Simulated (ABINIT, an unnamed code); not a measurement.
HgS (P3_221), treated twice.

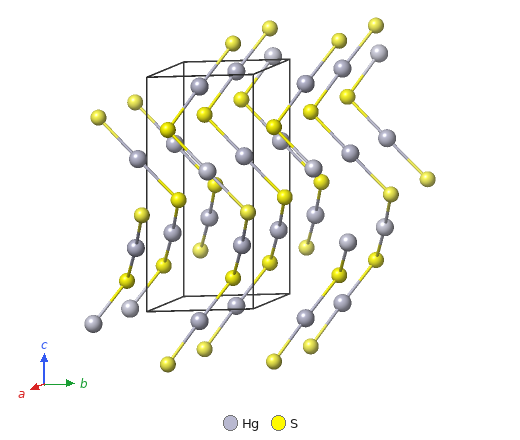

The structure (mercury light grey, sulfur yellow). 2×2×1 cells are drawn. Some periodic images of atoms are drawn too.

```
Hg S
1.0
     4.43071    0.00000    0.00000
    -2.21535    3.83711    0.00000
     0.00000    0.00000    9.74559
Hg S
3 3
Direct
  0.24155 0.00000 0.66667
  0.75845 0.75845 0.00000
  0.00000 0.24155 0.33333
  0.54349 0.00000 0.16667
  0.45651 0.45651 0.50000
  0.00000 0.54349 0.83333
```

The cell and positions are those that the Materials Project relaxed with its own functionals (PBE, PBE+U or r2SCAN), kept fixed. Spin-orbit coupling is left out unless a run names it.

The first (ABINIT, G0W0 on PBE, norm-conserving files, 3×3×2 mesh, 240 bands, screening to 141.5 eV, Godby-Needs plasmon pole) moved the gap on the mesh from 1.69 eV to 2.76 eV.

**Question.** What gap does the second give (ABINIT, G0W0 on PBE, norm-conserving files, 3×3×2 mesh, 533 bands, screening to 217.7 eV, Godby-Needs plasmon pole)?

2.78 eV, that is +0.01 eV from the first. More bands and a higher cutoff deepen the correlation part, unequally for the two edges.

In the G0W0 run levels were corrected at 2 k points alone, so a gap called «on the mesh» is the least over those, and an edge elsewhere would be missed.

The 3×3×2 mesh is coarse for this cell, which bears on the long-range parts of exchange and screening.

Wall times in the study that this comes from, which may hold more runs than are used here (ABINIT, PBE, HgS, 6 atoms, cutoff 29 Ha), all on 16 MPI ranks of AMD EPYC 7R43 (Zen 3), shared host:

| run | k-mesh | bands | screening cutoff | frequencies | wall time |
| --- | --- | --- | --- | --- | --- |
| SCF | 6×6×2 | – | – | – | 32 s |
| states at fixed density | 3×3×2 | 585 | – | – | 12 min |
| screening | 3×3×2 | 240 | 5.2 Ha | plasmon pole | 2.3 min |
| G0W0 self-energy | 3×3×2 | 240 | 5.2 Ha | plasmon pole | 28 s |
| screening | 3×3×2 | 533 | 8 Ha | plasmon pole | 14 min |
| G0W0 self-energy | 3×3×2 | 533 | 8 Ha | plasmon pole | 3 min |

Each time is that of one step. Some steps read the files of earlier runs, which need not all be listed here.

[Paths, hosts, dates, memory and timing lines, banners, echoed tables and standing remarks are left out of the program output.]

[Logs are printed without paths, hosts, clocks, repeated set-up lines and the standing remarks that a program may print on its own settings, such as how far it seeks lower states.]

[Runs of the session that timed out or met a known fault of the program may be left out.]

[Hosts, paths, dates, database ids (printed as entryN), source tags and the programs' standing remarks are cut or masked in the printed files.]

[G0W0 gaps are taken among the corrected bands and points alone; a level outside them can change the order at an edge.]

[Where the unnamed code stands beside ABINIT at settings called matched, ABINIT's density can come from a denser mesh and the files from another edition; pairs whose starting gaps differed by over 0.03 eV were left out, so agreement reads better than it is.]
